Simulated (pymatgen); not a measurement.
# VAs₂ with part of its V replaced by Sb

VAs₂ in the monoclinic space group C2/m, with a = 9.040 Å, b = 3.286 Å, c = 7.474 Å and β = 120.0° (computed by DFT). Kinematic patterns for neutrons of 2.52 Å, with 40 % of the V atoms replaced at random by Sb. Each pattern is scaled to its strongest line.

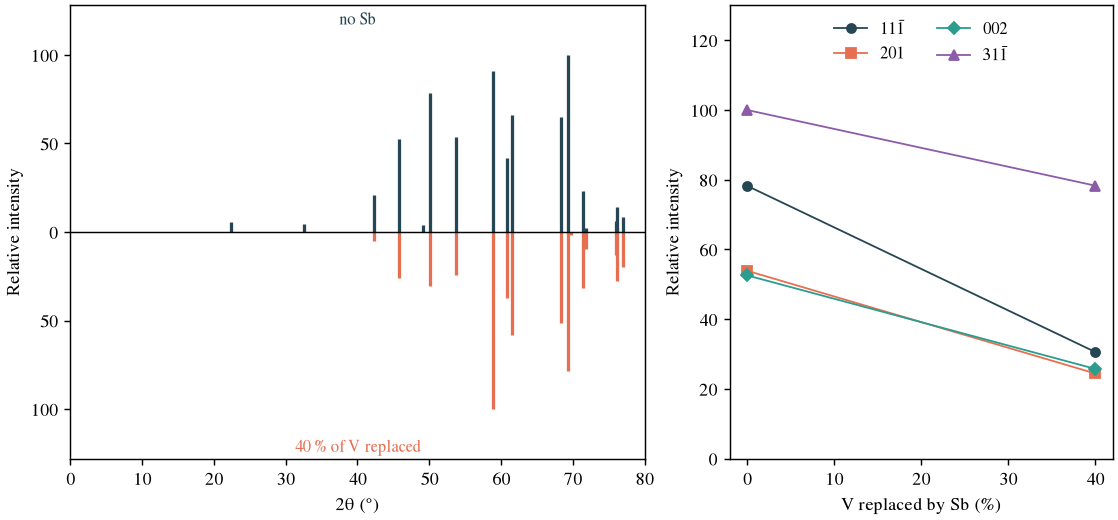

(111̄) at 50.13° changes most, from 78 % of the strongest line to 31 %. For neutrons V has a scattering length of −0.4 fm and Sb one of 5.6 fm, so the site's average goes to 2.0 fm. The cell was kept fixed, so the lines stay where they are; in a real solid solution the lattice constants would change too and shift them. The structure is taken as given: this run doesn't tell whether it is the form that the compound takes at room conditions.

Wall times of the underlying runs (pymatgen, neutron powder pattern, VAs2): 2 runs, 2.2 to 2.6 s each, on 1 thread of Intel Xeon 6975P-C (Granite Rapids), shared host.
